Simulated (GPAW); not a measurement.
# ZnO (zincite): what the settings do to the optical spectrum, part 2 of 2

Aim: to see which settings the spectrum of ZnO (zincite) depends on, and what each costs.

GPAW 26.7.0; DFT, LDA, plane-wave PAW (GPAW data sets), scalar-relativistic, RPA, optical limit.

So far. Step 6 (Scissors of 1.2 eV): ε∞ goes from 5.88 to 4.50, at about the same cost with the bands' step included (this step alone took 30 s, against 30 s).

**7. Scissors of 1.6 eV (continued)**

The Im ε, E ∥ x has structure finer than the step of the table below, so its rows give means over 1 eV, whole bins alone (the curve runs from 0 to 14.0 eV). Peaks (eV: height): base run 0.7: 2.30, 1.4: 2.36, 1.8: 2.46, 3.5: 2.13, 4.6: 2.03, 6.9: 3.00, 10.4: 4.03; scissors of 1.6 eV 2.3: 2.34, 3.0: 2.39, 3.4: 2.46, 5.1: 2.13, 6.2: 2.03, 8.5: 2.98, 12.0: 4.02.

The runs together, line E ∥ x. The Im ε, E ∥ x by photon energy; means over each step:

```csv
photon energy (eV),base run,scissors of 1.6 eV
1,1.56,0.0592
2,1.73,0.885
3,1.67,1.67
4,1.61,1.73
5,1.81,1.62
6,2.46,1.69
7,2.59,1.96
8,2.10,2.64
9,2.40,2.36
10,3.69,2.11
11,3.44,2.90
12,3.19,3.87
13,3.00,3.25
```

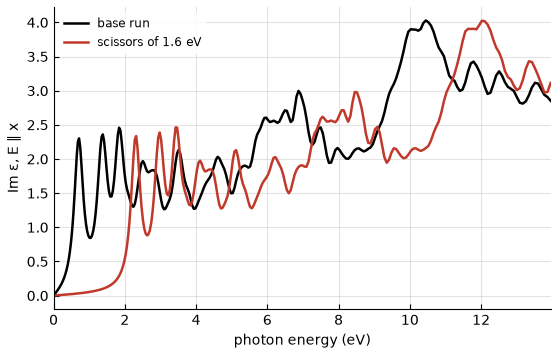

Im ε, E ∥ x against photon energy.

ε∞ goes from 5.88 to 4.26, at about the same cost with the bands' step included (this step alone took 30 s, against 30 s).

**8. Scissors of 2 eV**

Contents of df.py:

```python
from gpaw.response.df import DielectricFunction

df = DielectricFunction('full.gpw', frequencies={'type': 'nonlinear', 'domega0': 0.03, 'omega2': 8},
                        ecut=50,
                        eta=0.15,
                        nbands=54,
                        eshift=2.0,
                        txt='df.txt')
for direction in ['x', 'z']:
    df.get_dielectric_function(xc='RPA', direction=direction, filename=f'df_{direction}.csv')
```

The run is started by

```sh
> OMP_NUM_THREADS=1 python df.py
```

Numbers of over 12 decimals in the logs are rounded to 6 here.

Log:

```text
Using integrator: PointIntegrator
NonLinearFrequencyDescriptor(from 0.000 to 65.973 eV, 499 points)
Nonperiodic BCs:  [False False False]
Using integrator: PointIntegrator
NonLinearFrequencyDescriptor(from 0.000 to 65.973 eV, 499 points)
Nonperiodic BCs:  [False False False]

Calculating chi0 body with:
    Ground state adapter containing:
    Number of spins: 1
    Number of kpoints: 864
    Number of irreducible kpoints: 100
    Number of completely occupied states: 18
    Number of partially occupied states: 18

    Linear response parametrization:
    q_c: [0.0, 0.0, 0.0]
[...]
Calculating chi0 optical extensions with:
    Ground state adapter containing:
    Number of spins: 1
    Number of kpoints: 864
    Number of irreducible kpoints: 100
    Number of completely occupied states: 18
    Number of partially occupied states: 18

    Linear response parametrization:
    Number of frequency points: 499
    Planewave cutoff: 50.0
    Number of bands: 54
    Number of planewaves: 37
    Broadening (eta): 0.15
Integrating chi0 head and wings.

Symmetries of q_c:
    Direct symmetries (Uq -> q): 6
    Indirect symmetries (TUq -> q): 6
In total 12 allowed symmetries.

100 groups of equivalent kpoints. 88.425926% reduction.

Integral kind: spectral function wings
```

Run time: 30 s. Hardware: 1 thread of Arm Neoverse V1, shared host; peak memory 0.26 GiB.

This step gave:

```
electronic dielectric constant ε∞, mean over x, y and z (by symmetry where fewer were run) : 4.063
main peak of Im epsilon, first axis                                                        : 12.45 eV
```

The Im ε, E ∥ x has structure finer than the step of the table below, so its rows give means over 1 eV, whole bins alone (the curve runs from 0 to 14.0 eV). Peaks (eV: height): base run 0.7: 2.30, 1.4: 2.36, 1.8: 2.46, 3.5: 2.13, 4.6: 2.03, 6.9: 3.00, 10.4: 4.03; scissors of 2 eV 2.7: 2.36, 3.4: 2.39, 3.8: 2.47, 5.5: 2.13, 6.6: 2.03, 8.9: 3.00, 12.4: 4.02.

The runs together, line E ∥ x. Im ε, E ∥ x against photon energy; means over each step:

```csv
photon energy (eV),base run,scissors of 2 eV
1,1.56,0.0367
2,1.73,0.237
3,1.67,1.60
4,1.61,1.75
5,1.81,1.68
6,2.46,1.62
7,2.59,1.81
8,2.10,2.46
9,2.40,2.60
10,3.69,2.10
11,3.44,2.41
12,3.19,3.70
13,3.00,3.45
```

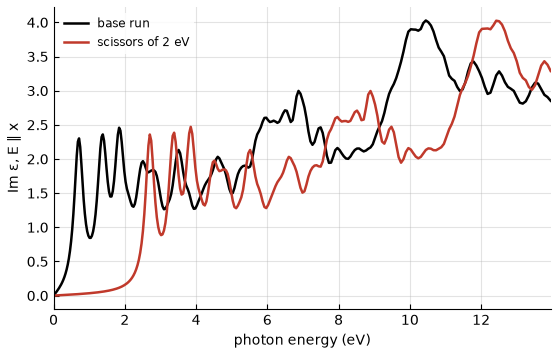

Im ε, E ∥ x against photon energy.

ε∞ goes from 5.88 to 4.06, at about the same cost with the bands' step included (this step alone took 30 s, against 30 s).

**9. Cost and result**

Times include the step that made the bands; memory is that of the last step alone.

Times are for 1 thread of Arm Neoverse V1, shared host. The series side by side:

```csv
no.,run,"electronic dielectric constant ε∞, mean over x, y and z (by symmetry where fewer were run)",time,memory (GiB)
1,"dielectric function, RPA",5.876,3.9 min,0.26
2,scissors of 0.4 eV,5.226,3.9 min,0.26
3,scissors of 0.8 eV,4.807,3.9 min,0.26
4,scissors of 1.2 eV,4.502,3.9 min,0.26
5,scissors of 1.6 eV,4.261,3.9 min,0.26
6,scissors of 2 eV,4.063,3.9 min,0.26
```

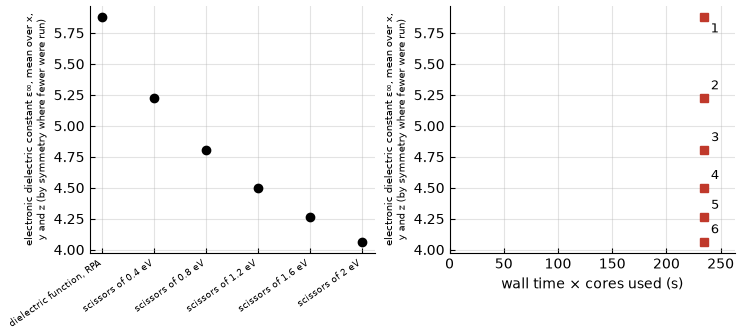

The series as plots; the last panel sets the first result against cost, with the runs numbered as in the table.

**10. What came out**

```json
{
  "electronic dielectric constant ε∞, mean over x, y and z (by symmetry where fewer were run) (RPA)": "5.88"
}
```

In words: ε∞ moves most in “scissors of 2 eV” (-31 %), “scissors of 1.6 eV” (-27 %) and “scissors of 1.2 eV” (-23 %). On the mesh the gap is 0.70 eV and the least direct gap 0.70 eV. Across the runs of step 9 the electronic dielectric constant ε∞, mean over x, y and z (by symmetry where fewer were run) runs from 4.06 (scissors of 2 eV) to 5.88 (dielectric function, RPA). Excitons and phonon-assisted transitions are missing; LDA gaps are as a rule too small, which pulls the onset down and ε∞ up. In this version of GPAW the matrix elements of the optical limit are incomplete, which can lower ε − 1 by up to a tenth where first-row anions or d states rule, and shift it by more in d metals. In the base run the sum runs over mesh points 0.20 Å⁻¹ apart with no interpolation, so peaks are partly noise of the mesh; over so small a direct gap single mesh points weigh heavily, so ε∞, n and their changes from run to run can be far off.

[Machine, clock and banner lines and Python warnings are left out of the logs.]

[Logs are printed without paths, hosts, clocks, repeated set-up lines and the standing remarks that a program may print on its own settings, such as how far it seeks lower states.]

[Hosts, paths, dates, database ids (printed as entryN), source tags and the programs' standing remarks are cut or masked in the printed files.]
